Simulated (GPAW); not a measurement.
## Cost against accuracy in the optics of InP

Aim: to see which settings the spectrum of InP depends on, and what each costs.

Program: GPAW 26.7.0. Level of theory: DFT, LDA, plane-wave PAW (GPAW data sets), scalar-relativistic, RPA, optical limit. Results are calculated unless marked as measured.

## 1. The structure

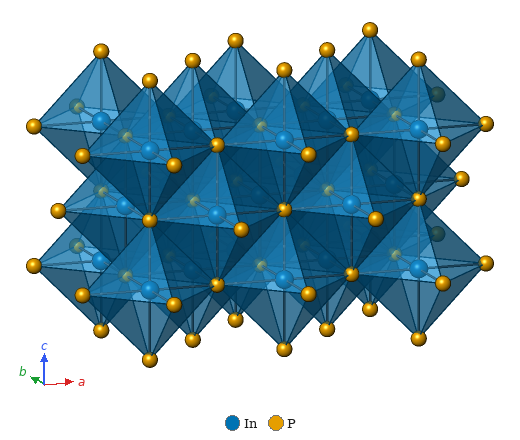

The cell as given, slightly off an axis (indium blue, phosphorus orange). 2×1×1 cells are drawn. This picture shows the conventional cell, with its axes. Some periodic images of atoms are drawn too.

## 2. Ground state

The self-consistent density comes first; it also tells whether there is a gap, which decides the occupations and the need for a Drude term.

This step: DFT, LDA, plane-wave PAW (GPAW data sets), scalar-relativistic, ground state (GPAW 26.7.0).

Contents of gs.py:

```python
from ase import Atoms
from ase.dft.bandgap import bandgap
from gpaw import GPAW, PW, FermiDirac

atoms = Atoms(['In', 'P'],
              cell=[[0.000000000000, 2.855000000000, 2.855000000000],
                    [2.855000000000, 0.000000000000, 2.855000000000],
                    [2.855000000000, 2.855000000000, 0.000000000000]],
              scaled_positions=[[0.000000000000, 0.000000000000, 0.000000000000],
                                [0.500000000000, 0.500000000000, 0.500000000000]],
              pbc=[True, True, True])
atoms.calc = GPAW(mode=PW(400), xc='LDA', kpts={'size': (7, 7, 7), 'gamma': True},
                  occupations=FermiDirac(0.05), maxiter=150, txt='gs.txt')
print('energy (eV)', atoms.get_potential_energy())
print('Fermi level (eV)', atoms.calc.get_fermi_level())
print('valence electrons', atoms.calc.get_number_of_electrons())
print('gap (eV)', bandgap(atoms.calc, output=None)[0])
print('direct gap (eV)', bandgap(atoms.calc, direct=True, output=None)[0])
atoms.calc.write('gs.gpw')
```

Launch:

```bash
> OMP_NUM_THREADS=1 python gs.py
```

Numbers of over 12 decimals in the logs are rounded to 6 here.

What it wrote:

```text
__  _  _
 | _ |_)|_||  |
 |__||  | ||/\| - 26.7.0

Versions:
  Python: 3.12.14
  ASE:    3.29.0
  Numpy:  2.5.5
  Scipy:  1.18.1
  Libxc:  7.0.0

Input parameters:
  mode=PW(ecut=400.0),
  kpts=MonkhorstPack(size=(7, 7, 7), gamma=True),
  maxiter=150,
  occupations=Occupations(name='fermi-dirac', width=0.05, fixmagmom=False),
  xc=XC(name='LDA')

Diagonalizing LCAO Hamiltonian
Converting LCAO to pw mode

[...]
| band index |      eig [eV] | occ [0-2] |
|          0 |        -8.507 |     2.000 |
|        ... |               |           |
|          2 |        -8.484 |     2.000 |
|          3 |        -8.484 |     2.000 |
[...]
|         11 |        13.135 |     0.000 |
|         12 |        13.135 |     0.000 |

No gap
No difference between direct/indirect transitions

--- standard output ---
energy (eV) -9.159953
Fermi level (eV) 5.473612
valence electrons 18.0
gap (eV) 0.0
direct gap (eV) 0.0
[key lines of the parts left out:]
Converged in 8 steps
Free energy:      -9.163647
dipole moment: (-19.291697, -19.291697, -19.291697)  # |e|*Ang
```

Wall time 3.8 s (1 thread of Intel Xeon Platinum 8488C (Sapphire Rapids), shared host); peak memory 0.13 GiB.

Numbers from this step:

```
energy       : -9.160 eV
Fermi energy : 5.474 eV
electrons    : 18
```

There are states at the Fermi level within the smearing, so the occupations stay smeared and the carriers get a Drude term.

## 3. Bands for the response

At the fixed density, many empty bands are solved on the mesh of the response, since the spectrum sums over them.

This step: DFT, LDA, plane-wave PAW (GPAW data sets), scalar-relativistic, bands at fixed density (GPAW 26.7.0).

Contents of nscf.py:

```python
from ase.dft.bandgap import bandgap
from gpaw import GPAW, FermiDirac

calc = GPAW('gs.gpw').fixed_density(kpts={'size': (16, 16, 16), 'gamma': True}, nbands=39, convergence={'bands': 33},
                                    occupations=FermiDirac(0.05), txt='nscf.txt')
print('gap (eV)', bandgap(calc, output=None)[0])
print('direct gap (eV)', bandgap(calc, direct=True, output=None)[0])
print('top band over the Fermi level (eV)', min(calc.get_eigenvalues(kpt=k)[32] for k in range(len(calc.get_ibz_k_points()))) - calc.get_fermi_level())
calc.write('full.gpw', mode='all')
```

Launch:

```bash
> OMP_NUM_THREADS=1 python nscf.py
```

What it wrote:

```text
Diagonalizing LCAO Hamiltonian
Converting LCAO to pw mode
convergence criteria:
- Maximum integral of absolute [eigenst]ate change: 4e-08 eV^2 / valence electron
maximum number of iterations: 150

SCF iterations
|iter     |      energy | eigst |  dens |
|iter:   1||             | +3.31 |       |
|iter:   2||             | +1.77 |       |
|iter:   3||             | +0.64 |       |
[...]
|iter:  16||             | -6.79 |       |
|iter:  17||             | -7.23 |       |
|iter:  18||             | -7.73c|       |
SCF steps: 18
  __  _  _
 | _ |_)|_||  |
 |__||  | ||/\| - 26.7.0

Versions:
  Python: 3.12.14
  ASE:    3.29.0
  Numpy:  2.5.5
  Scipy:  1.18.1
  Libxc:  7.0.0

Input parameters:
  mode=PW(ecut=400.0),
  convergence={'bands': 33},
  gpts=array([20, 20, 20]),
  kpts=MonkhorstPack(size=(16, 16, 16), gamma=True),
  maxiter=150,
  nbands=39,
  occupations=Occupations(name='fermi-dirac', width=0.05, fixmagmom=False),
  parallel={},
  xc=XC(name='LDA')

--- standard output ---
gap (eV) 0.0
direct gap (eV) 0.0
top band over the Fermi level (eV) 27.079258
```

Run time: 78 s. Hardware: 1 thread; peak memory 0.24 GiB.

## 4. Dielectric function, RPA

Local fields let the induced charge screen the field inside the cell, which as a rule lowers ε, most along directions where the density is uneven.

This step: DFT, LDA, plane-wave PAW (GPAW data sets), scalar-relativistic, RPA, optical limit (GPAW 26.7.0).

Contents of df.py:

```python
from gpaw.response.df import DielectricFunction

df = DielectricFunction('full.gpw', frequencies={'type': 'nonlinear', 'domega0': 0.03, 'omega2': 8},
                        ecut=50,
                        eta=0.1,
                        nbands=33,
                        rate=0.1,
                        txt='df.txt')
for direction in ['x']:
    df.get_dielectric_function(xc='RPA', direction=direction, filename=f'df_{direction}.csv')
```

Launch:

```bash
> OMP_NUM_THREADS=1 python df.py
```

What it wrote:

```text
Using integrator: PointIntegrator
NonLinearFrequencyDescriptor(from 0.000 to 49.845 eV, 465 points)
Nonperiodic BCs:  [False False False]
Using integrator: PointIntegrator
NonLinearFrequencyDescriptor(from 0.000 to 49.845 eV, 465 points)
Nonperiodic BCs:  [False False False]
Using integrator: PointIntegrator

Calculating chi0 body with:
    Ground state adapter containing:
    Number of spins: 1
    Number of kpoints: 4096
    Number of irreducible kpoints: 145
    Number of completely occupied states: 6
    Number of partially occupied states: 10

[...]
Integral kind: spectral function wings

Calculating drude chi0 with:
    Number of frequency points:465
    Plasma frequency decay rate: 0.1 eV

    Ground state adapter containing:
    Number of spins: 1
    Number of kpoints: 4096
    Number of irreducible kpoints: 145
    Number of completely occupied states: 6
    Number of partially occupied states: 10

Symmetries of q_c:
    Direct symmetries (Uq -> q): 48
    Indirect symmetries (TUq -> q): 0
In total 48 allowed symmetries.

145 groups of equivalent kpoints. 96.4599609375% reduction.

Integral kind: intraband
Plasma frequency:
[[6.15-0.j 0.  -0.j 0.  +0.j]
 [0.  -0.j 6.15-0.j 0.  +0.j]
 [0.  +0.j 0.  +0.j 6.15-0.j]]
```

Elapsed: 13 s, on 1 thread; peak memory 0.24 GiB.

Read-outs, printed or worked out from the files:

```
main peak of the optical conductivity above 1 eV, first axis : 2.560 eV
centre of weight of the strongest loss peak in the window    : 14.56 eV
```

The Im ε, E ∥ x by photon energy; read off at these points:

| photon energy (eV) | Im ε, E ∥ x |
| --- | --- |
| 1.0 | 11.1 |
| 2.0 | 30.1 |
| 2.5 | 35.6 |
| 3.0 | 12.6 |
| 4.0 | 5.84 |
| 5.0 | 4.85 |
| 6.0 | 3.09 |
| 7.0 | 2.86 |
| 8.0 | 1.98 |
| 9.0 | 1.31 |
| 10.0 | 1.04 |
| 11.0 | 0.786 |
| 12.0 | 0.606 |
| 13.0 | 0.441 |
| 14.0 | 0.357 |
| 15.0 | 0.288 |
| 16.0 | 0.257 |
| 17.0 | 0.327 |
| 18.0 | 0.402 |
| 19.0 | 0.336 |

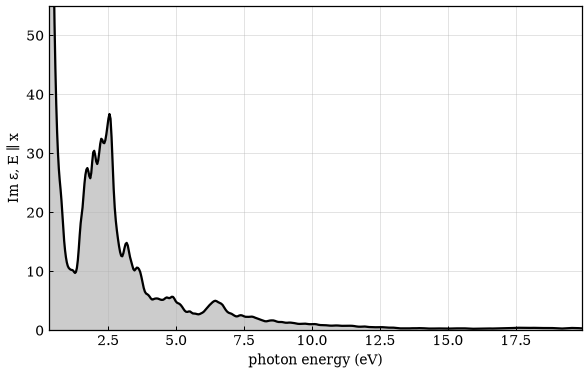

Im ε, E ∥ x against photon energy.

## 5. Local-field cutoff, 130 eV

The size of the dielectric matrix is changed.

df.py: that of step 4 with these lines changed.

```diff
@@ -3,3 +3,3 @@
 df = DielectricFunction('full.gpw', frequencies={'type': 'nonlinear', 'domega0': 0.03, 'omega2': 8},
-                        ecut=50,
+                        ecut=130,
                         eta=0.1,
```

Launch:

```bash
> OMP_NUM_THREADS=1 python df.py
```

What it wrote:

```text
Using integrator: PointIntegrator
NonLinearFrequencyDescriptor(from 0.000 to 49.845 eV, 465 points)
Nonperiodic BCs:  [False False False]
Using integrator: PointIntegrator
NonLinearFrequencyDescriptor(from 0.000 to 49.845 eV, 465 points)
Nonperiodic BCs:  [False False False]
Using integrator: PointIntegrator

Calculating chi0 body with:
    Ground state adapter containing:
    Number of spins: 1
    Number of kpoints: 4096
    Number of irreducible kpoints: 145
    Number of completely occupied states: 6
    Number of partially occupied states: 10

[...]
Integral kind: spectral function wings

Calculating drude chi0 with:
    Number of frequency points:465
    Plasma frequency decay rate: 0.1 eV

    Ground state adapter containing:
    Number of spins: 1
    Number of kpoints: 4096
    Number of irreducible kpoints: 145
    Number of completely occupied states: 6
    Number of partially occupied states: 10

Symmetries of q_c:
    Direct symmetries (Uq -> q): 48
    Indirect symmetries (TUq -> q): 0
In total 48 allowed symmetries.

145 groups of equivalent kpoints. 96.4599609375% reduction.

Integral kind: intraband
Plasma frequency:
[[6.15-0.j 0.  -0.j 0.  +0.j]
 [0.  -0.j 6.15-0.j 0.  +0.j]
 [0.  +0.j 0.  +0.j 6.15-0.j]]
```

It took 21 s on 1 thread; peak memory 0.83 GiB.

Numbers from this step:

```
main peak of the optical conductivity above 1 eV, first axis : 2.562 eV
centre of weight of the strongest loss peak in the window    : 14.59 eV
```

The runs together. The Im ε by photon energy; read off at these points:

| photon energy (eV) | base run | local-field cutoff, 130 eV |
| --- | --- | --- |
| 1.0 | 11.1 | 11.1 |
| 2.0 | 30.1 | 29.8 |
| 2.5 | 35.6 | 35.3 |
| 3.0 | 12.6 | 12.5 |
| 4.0 | 5.84 | 5.88 |
| 5.0 | 4.85 | 4.92 |
| 6.0 | 3.09 | 3.09 |
| 7.0 | 2.86 | 2.86 |
| 8.0 | 1.98 | 1.99 |
| 9.0 | 1.31 | 1.31 |
| 10.0 | 1.04 | 1.04 |
| 11.0 | 0.786 | 0.790 |
| 12.0 | 0.606 | 0.614 |
| 13.0 | 0.441 | 0.446 |
| 14.0 | 0.357 | 0.357 |
| 15.0 | 0.288 | 0.287 |
| 16.0 | 0.257 | 0.255 |
| 17.0 | 0.327 | 0.316 |
| 18.0 | 0.402 | 0.386 |
| 19.0 | 0.336 | 0.332 |

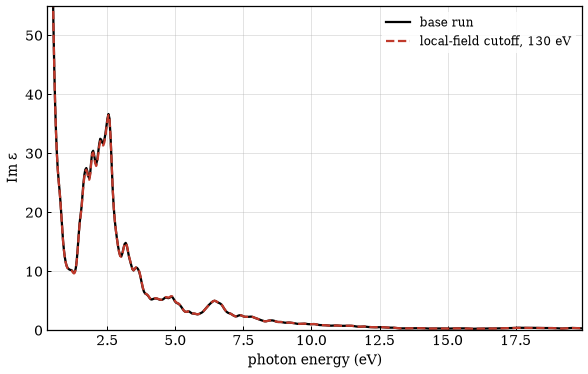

Im ε against photon energy.

The conductivity's main peak above 1 eV stays at 2.56 eV and the centre of weight of the strongest loss peak stays at 14.6 eV, at about the same cost with the bands' step included (this step alone took 21 s, against 13 s).

## 6. Another setting tried

In this try the input is made faulty on purpose, to show what that does.

df.py: that of step 5 with these lines changed.

```diff
@@ -3,3 +3,3 @@
 df = DielectricFunction('full.gpw', frequencies={'type': 'nonlinear', 'domega0': 0.03, 'omega2': 8},
-                        ecut=130,
+                        ecut=1,
                         eta=0.1,
```

Launch:

```bash
> OMP_NUM_THREADS=1 python df.py
```

What it wrote:

```text
Using integrator: PointIntegrator
NonLinearFrequencyDescriptor(from 0.000 to 49.845 eV, 465 points)
Nonperiodic BCs:  [False False False]
Using integrator: PointIntegrator
NonLinearFrequencyDescriptor(from 0.000 to 49.845 eV, 465 points)
Nonperiodic BCs:  [False False False]
Using integrator: PointIntegrator

Calculating chi0 body with:
    Ground state adapter containing:
    Number of spins: 1
    Number of kpoints: 4096
    Number of irreducible kpoints: 145
    Number of completely occupied states: 6
    Number of partially occupied states: 10

    Linear response parametrization:
    q_c: [0.0, 0.0, 0.0]
    Number of frequency points: 465
    Planewave cutoff: 1.0
    Number of bands: 33
    Number of planewaves: 1
    Broadening (eta): 0.1

Integrating chi0 body.

Symmetries of q_c:
    Direct symmetries (Uq -> q): 48
    Indirect symmetries (TUq -> q): 0
In total 48 allowed symmetries.

145 groups of equivalent kpoints. 96.4599609375% reduction.

Integral kind: spectral function

Calculating chi0 optical extensions with:
    Ground state adapter containing:
    Number of spins: 1
    Number of kpoints: 4096
    Number of irreducible kpoints: 145
    Number of completely occupied states: 6
    Number of partially occupied states: 10

    Linear response parametrization:
    Number of frequency points: 465
    Planewave cutoff: 1.0
    Number of bands: 33
    Number of planewaves: 1
    Broadening (eta): 0.1
Integrating chi0 head and wings.

Symmetries of q_c:
    Direct symmetries (Uq -> q): 48
    Indirect symmetries (TUq -> q): 0
In total 48 allowed symmetries.

145 groups of equivalent kpoints. 96.4599609375% reduction.

Integral kind: spectral function wings

Calculating drude chi0 with:
    Number of frequency points:465
    Plasma frequency decay rate: 0.1 eV

    Ground state adapter containing:
    Number of spins: 1
    Number of kpoints: 4096
    Number of irreducible kpoints: 145
    Number of completely occupied states: 6
    Number of partially occupied states: 10

Symmetries of q_c:
    Direct symmetries (Uq -> q): 48
    Indirect symmetries (TUq -> q): 0
In total 48 allowed symmetries.

145 groups of equivalent kpoints. 96.4599609375% reduction.

Integral kind: intraband
Plasma frequency:
[[6.15-0.j 0.  -0.j 0.  +0.j]
 [0.  -0.j 6.15-0.j 0.  +0.j]
 [0.  +0.j 0.  +0.j 6.15-0.j]]
```

Wall time 14 s (1 thread); peak memory 0.23 GiB.

The run finished. A setting was moved off its sound value on purpose, so it serves as a test and not as the result.

The fault put into the input: a local-field cutoff so low that hardly any G vector is left.

The base run's input doesn't have this fault.

The conductivity's main peak above 1 eV goes from 2.56 to 2.54 eV and the centre of weight of the strongest loss peak goes from 14.6 to 14.8 eV, at about the same cost with the bands' step included (this step alone took 14 s, against 13 s).

The runs together. The Im ε by photon energy; read off at these points:

| photon energy (eV) | sound run | this run |
| --- | --- | --- |
| 1.0 | 11.1 | 11.2 |
| 2.0 | 30.1 | 33.6 |
| 2.5 | 35.6 | 38.1 |
| 3.0 | 12.6 | 12.7 |
| 4.0 | 5.84 | 5.98 |
| 5.0 | 4.85 | 4.99 |
| 6.0 | 3.09 | 3.99 |
| 7.0 | 2.86 | 3.03 |
| 8.0 | 1.98 | 2.11 |
| 9.0 | 1.31 | 1.49 |
| 10.0 | 1.04 | 1.13 |
| 11.0 | 0.786 | 0.735 |
| 12.0 | 0.606 | 0.465 |
| 13.0 | 0.441 | 0.316 |
| 14.0 | 0.357 | 0.285 |
| 15.0 | 0.288 | 0.269 |
| 16.0 | 0.257 | 0.244 |
| 17.0 | 0.327 | 0.233 |
| 18.0 | 0.402 | 0.386 |
| 19.0 | 0.336 | 0.283 |

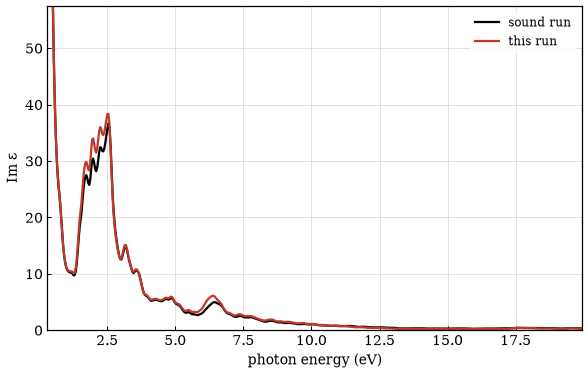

Im ε against photon energy.

## 7. Broadening, 0.5 eV

Only the lines' width or shape changes, not the transitions.

df.py: that of step 6 with these lines changed.

```diff
@@ -3,4 +3,4 @@
 df = DielectricFunction('full.gpw', frequencies={'type': 'nonlinear', 'domega0': 0.03, 'omega2': 8},
-                        ecut=1,
-                        eta=0.1,
+                        ecut=50,
+                        eta=0.5,
                         nbands=33,
```

Launch:

```bash
> OMP_NUM_THREADS=1 python df.py
```

What it wrote:

```text
Using integrator: PointIntegrator
NonLinearFrequencyDescriptor(from 0.000 to 49.845 eV, 465 points)
Nonperiodic BCs:  [False False False]
Using integrator: PointIntegrator
NonLinearFrequencyDescriptor(from 0.000 to 49.845 eV, 465 points)
Nonperiodic BCs:  [False False False]
Using integrator: PointIntegrator

Calculating chi0 body with:
    Ground state adapter containing:
    Number of spins: 1
    Number of kpoints: 4096
    Number of irreducible kpoints: 145
    Number of completely occupied states: 6
    Number of partially occupied states: 10

[...]
Integral kind: spectral function wings

Calculating drude chi0 with:
    Number of frequency points:465
    Plasma frequency decay rate: 0.1 eV

    Ground state adapter containing:
    Number of spins: 1
    Number of kpoints: 4096
    Number of irreducible kpoints: 145
    Number of completely occupied states: 6
    Number of partially occupied states: 10

Symmetries of q_c:
    Direct symmetries (Uq -> q): 48
    Indirect symmetries (TUq -> q): 0
In total 48 allowed symmetries.

145 groups of equivalent kpoints. 96.4599609375% reduction.

Integral kind: intraband
Plasma frequency:
[[6.15-0.j 0.  -0.j 0.  +0.j]
 [0.  -0.j 6.15-0.j 0.  +0.j]
 [0.  +0.j 0.  +0.j 6.15-0.j]]
```

Run time: 14 s. Hardware: 1 thread; peak memory 0.24 GiB.

Numbers from this step:

| Quantity | Value |
| --- | --- |
| main peak of the optical conductivity above 1 eV, first axis | 2.524 eV |
| centre of weight of the strongest loss peak in the window | 14.66 eV |

The runs together. Table of Im ε by photon energy; read off at these points:

| photon energy (eV) | base run | broadening, 0.5 eV |
| --- | --- | --- |
| 1.0 | 11.1 | 14.3 |
| 2.0 | 30.1 | 20.5 |
| 2.3 | 32.1 | 21.5 |
| 2.5 | 35.6 | 20.7 |
| 3.0 | 12.6 | 14.8 |
| 4.0 | 5.84 | 7.40 |
| 5.0 | 4.85 | 4.90 |
| 6.0 | 3.09 | 3.70 |
| 7.0 | 2.86 | 3.10 |
| 8.0 | 1.98 | 2.10 |
| 9.0 | 1.31 | 1.49 |
| 10.0 | 1.04 | 1.12 |
| 11.0 | 0.786 | 0.868 |
| 12.0 | 0.606 | 0.666 |
| 13.0 | 0.441 | 0.494 |
| 14.0 | 0.357 | 0.397 |
| 15.0 | 0.288 | 0.354 |
| 16.0 | 0.257 | 0.331 |
| 17.0 | 0.327 | 0.357 |
| 18.0 | 0.402 | 0.392 |
| 19.0 | 0.336 | 0.354 |

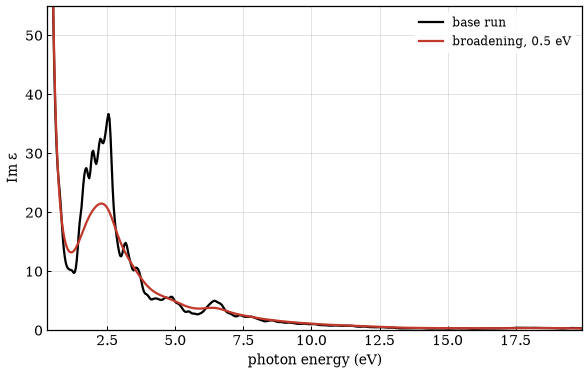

Im ε against photon energy.

The conductivity's main peak above 1 eV goes from 2.56 to 2.52 eV and the centre of weight of the strongest loss peak goes from 14.6 to 14.7 eV, at about the same cost with the bands' step included (this step alone took 14 s, against 13 s).

[end of part 1 of 2]

[Machine, clock and banner lines and Python warnings are left out of the logs.]

[Logs are printed without paths, hosts, clocks, repeated set-up lines and the standing remarks that a program may print on its own settings, such as how far it seeks lower states.]

[Hosts, paths, dates, database ids (printed as entryN), source tags and the programs' standing remarks are cut or masked in the printed files.]
